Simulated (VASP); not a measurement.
# HfO2: formation energy of Mg on the O site, part 3 of 11

Wanted: what Mg on the O site costs in HfO2 and how the lattice relaxes round it. The start is a cell from a database of measured crystal structures.

VASP 6.6.1, plane waves and PAW; the level of theory is named at each step.

So far. Step 2 (Relaxing the host crystal): The run ended after 3 ionic steps, 0.024 eV below its first step, once forces and stress met EDIFFG = -0.02. The relaxed cell has a = 5.065 Å (conventional setting).

**3. The host's dielectric tensor, for the charge correction (continued)**

Level of this step: PBE; plane waves and PAW (Hf, O) (VASP).

OUTCAR, selected parts (step 3):

```text
  LATTYP: Found a face centered cubic cell.
 ALAT       =     5.0647615616

The static configuration has the point symmetry O_h .

 Found     29 irreducible k-points:

   k-points           NKPTS =     29   k-points in BZ     NKDIM =     29   number of bands    NBANDS=     14

   dimension x,y,z NGX =    24 NGY =   24 NGZ =   24
   dimension x,y,z NGXF=    48 NGYF=   48 NGZF=   48

   ENCUT  =  400.0 eV  29.40 Ry    5.42 a.u.   5.84  5.84  5.84*2*pi/ulx,y,z

   NELECT =      16.0000    total number of electrons

  Total       -1.2351409     -1.2351409     -1.2351409      0.0000000      0.0000000     -0.0000000
  in kB      -60.9270380    -60.9270380    -60.9270380      0.0000000      0.0000000     -0.0000000
  external PRESSURE =     -60.9270380 kB  Pullay stress =       0.0000000 kB

  energy-cutoff  :      400.00
  volume of cell :       32.48
      direct lattice vectors                 reciprocal lattice vectors
     0.000000000  2.532380781  2.532380781    -0.197442661  0.197442661  0.197442661
     2.532380781  0.000000000  2.532380781     0.197442661 -0.197442661  0.197442661
     2.532380781  2.532380781  0.000000000     0.197442661  0.197442661 -0.197442661

 POSITION                                       TOTAL-FORCE (eV/Angst)
 -----------------------------------------------------------------------------------
      0.00000      0.00000      0.00000         0.000000     -0.000000      0.000000
      3.79857      3.79857      3.79857        -0.000000     -0.000000     -0.000000
      1.26619      1.26619      1.26619         0.000000      0.000000      0.000000
 -----------------------------------------------------------------------------------
    total drift:                                0.000000      0.000000      0.000000

 MACROSCOPIC STATIC DIELECTRIC TENSOR (including local field effects in DFT)
 ------------------------------------------------------
           5.116385    -0.000000     0.000000
           0.000000     5.116385     0.000000
           0.000000     0.000000     5.116385
 ------------------------------------------------------

 PIEZOELECTRIC TENSOR (including local field effects)  for field in x, y, z        (C/m^2)
          XX          YY          ZZ          XY          YZ          ZX
  --------------------------------------------------------------------------------
  x     0.00000     0.00000     0.00000     0.00000     0.00000     0.00000
  y     0.00000     0.00000     0.00000     0.00000     0.00000     0.00000
  z     0.00000     0.00000     0.00000     0.00000     0.00000     0.00000

 BORN EFFECTIVE CHARGES (including local field effects) (in |e|, cummulative output)
 ---------------------------------------------------------------------------------
 ion    1
    1     5.54561    -0.00000    -0.00000
    2    -0.00000     5.54561    -0.00000
    3     0.00000    -0.00000     5.54561
 ion    2
    1    -2.77280     0.00000     0.00000
    2     0.00000    -2.77280     0.00000
    3     0.00000     0.00000    -2.77280
 ion    3
    1    -2.77280     0.00000     0.00000
    2     0.00000    -2.77280     0.00000
    3     0.00000     0.00000    -2.77280

 Eigenvectors and eigenvalues of the dynamical matrix
 ----------------------------------------------------

   1 f  =   17.294412 THz   108.663998 2PiTHz  576.879504 cm-1    71.523911 meV
             X         Y         Z           dx          dy          dz
      0.000000  0.000000  0.000000    -0.000000   -0.000000   -0.000000
      3.798571  3.798571  3.798571    -0.000000   -0.000000   -0.707107
      1.266190  1.266190  1.266190     0.000000    0.000000    0.707107

   2 f  =   17.294412 THz   108.663998 2PiTHz  576.879504 cm-1    71.523911 meV
             X         Y         Z           dx          dy          dz
      0.000000  0.000000  0.000000    -0.000000    0.000000   -0.000000
      3.798571  3.798571  3.798571     0.701112   -0.091882   -0.000000
      1.266190  1.266190  1.266190    -0.701112    0.091882    0.000000

   3 f  =   17.294412 THz   108.663998 2PiTHz  576.879504 cm-1    71.523911 meV
             X         Y         Z           dx          dy          dz
      0.000000  0.000000  0.000000    -0.000000   -0.000000   -0.000000
      3.798571  3.798571  3.798571     0.091882    0.701112   -0.000000
      1.266190  1.266190  1.266190    -0.091882   -0.701112    0.000000

   4 f  =    7.121596 THz    44.746305 2PiTHz  237.550861 cm-1    29.452540 meV
             X         Y         Z           dx          dy          dz
      0.000000  0.000000  0.000000     0.349979    0.143285   -0.100321
      3.798571  3.798571  3.798571    -0.582088   -0.238313    0.166855
      1.266190  1.266190  1.266190    -0.582088   -0.238313    0.166855

   5 f  =    7.121596 THz    44.746305 2PiTHz  237.550861 cm-1    29.452540 meV
             X         Y         Z           dx          dy          dz
      0.000000  0.000000  0.000000     0.108309   -0.001320    0.375962
      3.798571  3.798571  3.798571    -0.180141    0.002195   -0.625303
      1.266190  1.266190  1.266190    -0.180141    0.002195   -0.625303

   6 f  =    7.121596 THz    44.746305 2PiTHz  237.550861 cm-1    29.452540 meV
             X         Y         Z           dx          dy          dz
      0.000000  0.000000  0.000000    -0.137346    0.364071    0.040845
      3.798571  3.798571  3.798571     0.228435   -0.605526   -0.067934
      1.266190  1.266190  1.266190     0.228435   -0.605526   -0.067934

   7 f/i=    0.010436 THz     0.065570 2PiTHz    0.348102 cm-1     0.043159 meV
             X         Y         Z           dx          dy          dz
      0.000000  0.000000  0.000000    -0.877053    0.252037   -0.119063
      3.798571  3.798571  3.798571    -0.263663    0.075768   -0.035793
      1.266190  1.266190  1.266190    -0.263663    0.075768   -0.035793

   8 f/i=    0.010436 THz     0.065570 2PiTHz    0.348102 cm-1     0.043159 meV
             X         Y         Z           dx          dy          dz
      0.000000  0.000000  0.000000     0.257267    0.883225   -0.025462
      3.798571  3.798571  3.798571     0.077340    0.265518   -0.007654
      1.266190  1.266190  1.266190     0.077340    0.265518   -0.007654

   9 f/i=    0.010436 THz     0.065570 2PiTHz    0.348102 cm-1     0.043159 meV
             X         Y         Z           dx          dy          dz
      0.000000  0.000000  0.000000    -0.107296    0.057550    0.912193
      3.798571  3.798571  3.798571    -0.032256    0.017301    0.274227
      1.266190  1.266190  1.266190    -0.032256    0.017301    0.274227

 MACROSCOPIC STATIC DIELECTRIC TENSOR IONIC CONTRIBUTION
 ------------------------------------------------------
          30.299743    -0.000000    -0.000000
          -0.000000    30.299743     0.000000
          -0.000000     0.000000    30.299743
 ------------------------------------------------------

 ELASTIC MODULI CONTR FROM IONIC RELAXATION (kBar)
 Direction    XX          YY          ZZ          XY          YZ          ZX
 --------------------------------------------------------------------------------
 XX          -0.0000     -0.0000     -0.0000     -0.0000     -0.0000     -0.0000
 YY          -0.0000     -0.0000     -0.0000     -0.0000     -0.0000     -0.0000
 ZZ          -0.0000     -0.0000     -0.0000     -0.0000     -0.0000     -0.0000
 XY          -0.0000     -0.0000     -0.0000   -282.8257      0.0000     -0.0000
 YZ          -0.0000     -0.0000     -0.0000      0.0000   -282.8257     -0.0000
 ZX          -0.0000     -0.0000     -0.0000     -0.0000     -0.0000   -282.8257
 --------------------------------------------------------------------------------

 PIEZOELECTRIC TENSOR IONIC CONTR  for field in x, y, z        (C/m^2)
          XX          YY          ZZ          XY          YZ          ZX
  --------------------------------------------------------------------------------
  x    -0.00000     0.00000    -0.00000     0.00000     0.00000    -0.00000
  y    -0.00000     0.00000    -0.00000    -0.00000     0.00000    -0.00000
  z     0.00000     0.00000    -0.00000     0.00000     0.00000    -0.00000

[... 1 part as in an earlier step ...]

[... 3 further parts left out ...]
```

Energies printed during the response cycles are not total energies of the cell.

Numbers from this step:

```
pressure of the cell           : -6.093 GPa
largest force of the cell      : 0 eV/Å
Fermi energy                   : 4.816 eV
gap on the k-mesh              : 3.769 eV
least direct gap on the k-mesh : 3.769 eV
```

Electronic dielectric tensor with local fields:

```
5.12 0.00 0.00
0.00 5.12 0.00
0.00 0.00 5.12
```

Ionic part of the static dielectric tensor:

```
30.30  0.00  0.00
 0.00 30.30  0.00
 0.00  0.00 30.30
```

Born effective charge (e), principal values of the symmetric part by kind of site:

| atom | atoms with these values | low | middle | high | mean |
| --- | --- | --- | --- | --- | --- |
| Hf1 | 1 | 5.55 | 5.55 | 5.55 | 5.55 |
| O2 | 2 | -2.77 | -2.77 | -2.77 | -2.77 |

In full for Hf1:

```
5.55 0.00 0.00
0.00 5.55 0.00
0.00 0.00 5.55
```

Lines of the infrared spectrum (strongest = 100):

| position (cm⁻¹) | lines merged | squared mode dipole, relative |
| --- | --- | --- |
| 238 | 3 | 100 |
| 577 | 3 | 0.0 |

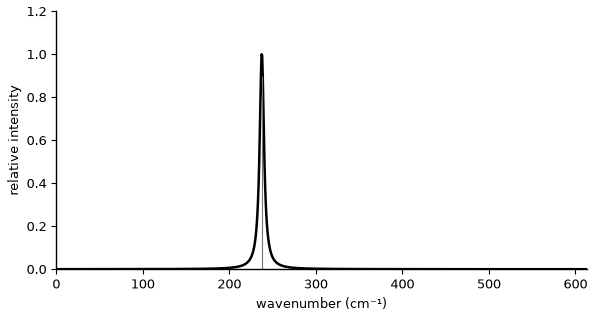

The infrared spectrum, broadened with Lorentzians of width 6 cm⁻¹; bars mark the lines.

The electrons screen with a mean of 5.12 and the ions add 30.30; the sum enters the correction.

**4. The supercell without the defect**

System of this step: HfO2. Symmetry: Fm-3m, No. 225, cubic system. The conventional cell has a = 5.065 Å, b = 5.065 Å, c = 5.065 Å, α = 90.00°, β = 90.00°, γ = 90.00°. Hf has 8 O at 2.19 Å nearest. O has 4 Hf at 2.19 Å nearest. Farther neighbours and most contacts between anions are not listed.

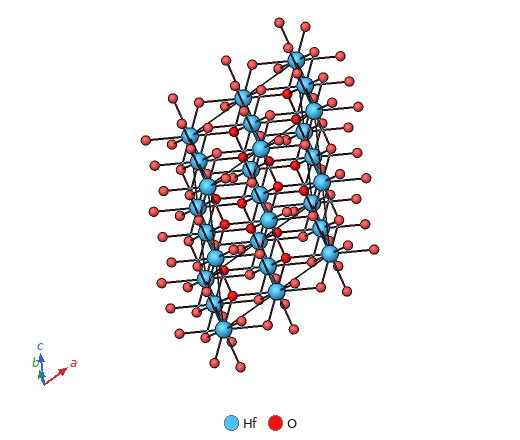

The cell of this step (hafnium blue, oxygen red). Some periodic images of atoms are drawn too.

The same cell, mesh and cutoff without the defect give the energy to subtract and, in a gapped host, the band edges to count from, so that most errors cancel.

File INCAR:

```
SYSTEM = HfO2
PREC = Normal
ENCUT = 400
EDIFF = 1E-05
NELM = 120
ISMEAR = 0
SIGMA = 0.05
LREAL = Auto
ALGO = Fast
GGA = PE
NBANDS = 88
LORBIT = 11
LWAVE = .FALSE.
LCHARG = .FALSE.
NCORE = 4
```

File POSCAR:

```
HfO2
1.0
    0.0000000000      5.0647615616      5.0647615616
    5.0647615616      0.0000000000      5.0647615616
    5.0647615616      5.0647615616      0.0000000000
Hf O
8 16
Direct
    0.0000000000      0.0000000000      0.0000000000
    0.0000000000      0.0000000000      0.5000000000
    0.0000000000      0.5000000000      0.0000000000
    0.0000000000      0.5000000000      0.5000000000
    0.5000000000      0.0000000000      0.0000000000
    0.5000000000      0.0000000000      0.5000000000
    0.5000000000      0.5000000000      0.0000000000
    0.5000000000      0.5000000000      0.5000000000
    0.3750000000      0.3750000000      0.3750000000
    0.3750000000      0.3750000000      0.8750000000
    0.3750000000      0.8750000000      0.3750000000
    0.3750000000      0.8750000000      0.8750000000
    0.8750000000      0.3750000000      0.3750000000
    0.8750000000      0.3750000000      0.8750000000
    0.8750000000      0.8750000000      0.3750000000
    0.8750000000      0.8750000000      0.8750000000
    0.1250000000      0.1250000000      0.1250000000
    0.1250000000      0.1250000000      0.6250000000
    0.1250000000      0.6250000000      0.1250000000
    0.1250000000      0.6250000000      0.6250000000
    0.6250000000      0.1250000000      0.1250000000
    0.6250000000      0.1250000000      0.6250000000
    0.6250000000      0.6250000000      0.1250000000
    0.6250000000      0.6250000000      0.6250000000
```

File KPOINTS:

```
Automatic mesh
0
Gamma
2 2 2
0 0 0
```

PAW data sets: Hf and O (PBE family, release 64).

Started as:

```sh
$ mpirun -np 4 vasp_std
```

What it wrote:

```text
[banner, memory and clock lines left out]
running    4 mpi-ranks, on    1 nodes
 distrk:  each k-point on    4 cores,    1 groups
 distr:  one band on    4 cores,    1 groups

 POSCAR found type information on POSCAR HfO
 POSCAR found :  2 types and      24 ions
 LDA part: xc-table for (Slater+PW92), standard interpolation
 POSCAR, INCAR and KPOINTS ok, starting setup
 FFT: planning ... GRIDC
 FFT: planning ... GRID_SOFT
 FFT: planning ... GRID
 WAVECAR not read
 entering main loop
       N       E                     dE             d eps       ncg     rms          rms(c)
DAV:   1     0.594389047527E+03    0.59439E+03   -0.57098E+04   528   0.111E+03
DAV:   2    -0.239163650638E+03   -0.83355E+03   -0.79744E+03   672   0.275E+02
DAV:   3    -0.288810994581E+03   -0.49647E+02   -0.49265E+02   664   0.702E+01
DAV:   4    -0.289460795383E+03   -0.64980E+00   -0.64863E+00   640   0.847E+00
DAV:   5    -0.289473429589E+03   -0.12634E-01   -0.12628E-01   640   0.103E+00    0.663E+01
RMM:   6    -0.242759972960E+03    0.46713E+02   -0.18995E+02   554   0.372E+01    0.363E+01
RMM:   7    -0.243587439216E+03   -0.82747E+00   -0.33486E+01   615   0.114E+01    0.128E+01
RMM:   8    -0.242986200998E+03    0.60124E+00   -0.32570E+00   603   0.585E+00    0.377E+00
RMM:   9    -0.242995383992E+03   -0.91830E-02   -0.79314E-01   604   0.245E+00    0.243E+00
RMM:  10    -0.243017270232E+03   -0.21886E-01   -0.34273E-01   620   0.160E+00    0.934E-01
RMM:  11    -0.243003561792E+03    0.13708E-01   -0.42519E-02   621   0.548E-01    0.595E-01
RMM:  12    -0.242998323005E+03    0.52388E-02   -0.63372E-02   597   0.675E-01    0.167E-01
RMM:  13    -0.242998007186E+03    0.31582E-03   -0.48878E-03   635   0.202E-01    0.113E-01
RMM:  14    -0.242998042467E+03   -0.35281E-04   -0.12023E-03   659   0.855E-02    0.970E-02
RMM:  15    -0.242998062212E+03   -0.19745E-04   -0.56677E-04   633   0.556E-02    0.398E-02
RMM:  16    -0.242998034983E+03    0.27229E-04   -0.87629E-05   601   0.267E-02    0.166E-02
RMM:  17    -0.242998033369E+03    0.16142E-05   -0.42771E-05   535   0.179E-02
   1 F= -.24299803E+03 E0= -.24299803E+03  d E =-.188985E-16
```

Elapsed: 12 s, on 4 MPI ranks of AMD EPYC 7R43, shared host; peak memory 0.42 GiB.

Parts of OUTCAR (step 4):

```text
  LATTYP: Found a face centered cubic cell.
 ALAT       =    10.1295231232

The static configuration has the point symmetry O_h .

 Found      3 irreducible k-points:

   k-points           NKPTS =      3   k-points in BZ     NKDIM =      3   number of bands    NBANDS=     88

   dimension x,y,z NGX =    36 NGY =   36 NGZ =   36
   dimension x,y,z NGXF=    72 NGYF=   72 NGZF=   72

   ENCUT  =  400.0 eV  29.40 Ry    5.42 a.u.  11.68 11.68 11.68*2*pi/ulx,y,z

   NELECT =     128.0000    total number of electrons

 E-fermi :   4.8334

 k-point     1 :       0.0000    0.0000    0.0000
  band No.  band energies     occupation
    ...
     60       3.9236      2.00000
     61       3.9236      2.00000
     62       4.5420      2.00000
     63       4.5420      2.00000
     64       4.5420      2.00000
     65       8.3094      0.00000
     66       8.3094      0.00000
     67       8.3094      0.00000
     68       8.3540      0.00000
     69       8.3540      0.00000
    ...

 k-point     2 :       0.5000    0.0000    0.0000
  band No.  band energies     occupation
    ...
     60       3.3362      2.00000
     61       3.3364      2.00000
     62       3.3364      2.00000
     63       3.3364      2.00000
     64       3.3364      2.00000
     65       9.0032      0.00000
     66       9.0032      0.00000
     67       9.0032      0.00000
     68       9.0032      0.00000
     69       9.0032      0.00000
    ...

  Total       -8.9965209     -8.9965209     -8.9965209      0.0000000     -0.0000000      0.0000000
  in kB      -55.4725549    -55.4725549    -55.4725549      0.0000000     -0.0000000      0.0000000
  external PRESSURE =     -55.4725549 kB  Pullay stress =       0.0000000 kB

  energy-cutoff  :      400.00
  volume of cell :      259.84
      direct lattice vectors                 reciprocal lattice vectors
     0.000000000  5.064761562  5.064761562    -0.098721330  0.098721330  0.098721330
     5.064761562  0.000000000  5.064761562     0.098721330 -0.098721330  0.098721330
     5.064761562  5.064761562  0.000000000     0.098721330  0.098721330 -0.098721330

 POSITION                                       TOTAL-FORCE (eV/Angst)
 -----------------------------------------------------------------------------------
      0.00000      0.00000      0.00000        -0.000000      0.000000     -0.000000
      2.53238      2.53238      0.00000        -0.000000      0.000000     -0.000000
      2.53238      0.00000      2.53238        -0.000000      0.000000     -0.000000
      5.06476      2.53238      2.53238        -0.000000      0.000000     -0.000000
      0.00000      2.53238      2.53238        -0.000000      0.000000     -0.000000
      2.53238      5.06476      2.53238        -0.000000      0.000000     -0.000000
      2.53238      2.53238      5.06476        -0.000000      0.000000     -0.000000
      5.06476      5.06476      5.06476        -0.000000      0.000000     -0.000000
      3.79857      3.79857      3.79857        -0.000000     -0.000000     -0.000000
      6.33095      6.33095      3.79857        -0.000000     -0.000000     -0.000000
      6.33095      3.79857      6.33095        -0.000000     -0.000000     -0.000000
      8.86333      6.33095      6.33095        -0.000000     -0.000000     -0.000000
      3.79857      6.33095      6.33095        -0.000000     -0.000000     -0.000000
      6.33095      8.86333      6.33095        -0.000000     -0.000000     -0.000000
      6.33095      6.33095      8.86333        -0.000000     -0.000000     -0.000000
      8.86333      8.86333      8.86333        -0.000000     -0.000000     -0.000000
      1.26619      1.26619      1.26619         0.000000      0.000000      0.000000
      3.79857      3.79857      1.26619         0.000000      0.000000      0.000000
      3.79857      1.26619      3.79857         0.000000      0.000000      0.000000
      6.33095      3.79857      3.79857         0.000000      0.000000      0.000000
      1.26619      3.79857      3.79857         0.000000      0.000000      0.000000
      3.79857      6.33095      3.79857         0.000000      0.000000      0.000000
      3.79857      3.79857      6.33095         0.000000      0.000000      0.000000
      6.33095      6.33095      6.33095         0.000000      0.000000      0.000000
 -----------------------------------------------------------------------------------
    total drift:                                0.000000      0.000000      0.000000

  FREE ENERGIE OF THE ION-ELECTRON SYSTEM (eV)
  ---------------------------------------------------
  free  energy   TOTEN  =      -242.9980333688 eV

  energy  without entropy=     -242.9980333688  energy(sigma->0) =     -242.99803337

 total charge
# of ion       s       p       d       tot
------------------------------------------
    1        0.468   0.744   1.960   3.172
    2        0.468   0.744   1.960   3.172
    3        0.468   0.744   1.960   3.172
    4        0.468   0.744   1.960   3.172
    5        0.468   0.744   1.960   3.172
    6        0.468   0.744   1.960   3.172
    7        0.468   0.744   1.960   3.172
    8        0.468   0.744   1.960   3.172
    9        1.587   3.560   0.000   5.147
   10        1.587   3.560   0.000   5.147
   11        1.587   3.560   0.000   5.147
   12        1.587   3.560   0.000   5.147
   13        1.587   3.560   0.000   5.147
   14        1.587   3.560   0.000   5.147
   15        1.587   3.560   0.000   5.147
   16        1.587   3.560   0.000   5.147
   17        1.587   3.560   0.000   5.147
   18        1.587   3.560   0.000   5.147
   19        1.587   3.560   0.000   5.147
   20        1.587   3.560   0.000   5.147
   21        1.587   3.560   0.000   5.147
   22        1.587   3.560   0.000   5.147
   23        1.587   3.560   0.000   5.147
   24        1.587   3.560   0.000   5.147
--------------------------------------------------
tot         29.130  62.917  15.679 107.726

[... 1 part as in an earlier step ...]

[... 4 further parts left out ...]
```

Numbers from this step:

```
electronic steps    : 17
electrons           : 128
free energy (TOTEN) : -242.9980 eV
Fermi energy        : 4.833 eV
gap on the k-mesh   : 3.767 eV
```

No direct gap is given, since this cell folds other wave vectors onto the zone centre.

At this cutoff and mesh the cell shows a pressure of -5.5 GPa, where the relaxation had removed it: an error of the smaller basis, which host and defect cells share.

The perfect cell has a gap of 3.77 eV on this mesh, with its valence-band top at 4.542 eV, and charged states follow.

(Continued in part 4 of 11.)

[Lines on the potential files, build, host, timing and source positions are cut from VASP's logs without a mark.]

[Logs are printed without paths, hosts, clocks, repeated set-up lines and the standing remarks that a program may print on its own settings, such as how far it seeks lower states.]

[Hosts, paths, dates, database ids (printed as entryN), source tags and the programs' standing remarks are cut or masked in the printed files.]

[Runs that stopped without an error message from VASP are left out.]

[In band tables of VASP the shares of atoms and orbitals are scaled to a sum of 1 inside the atoms' spheres.]
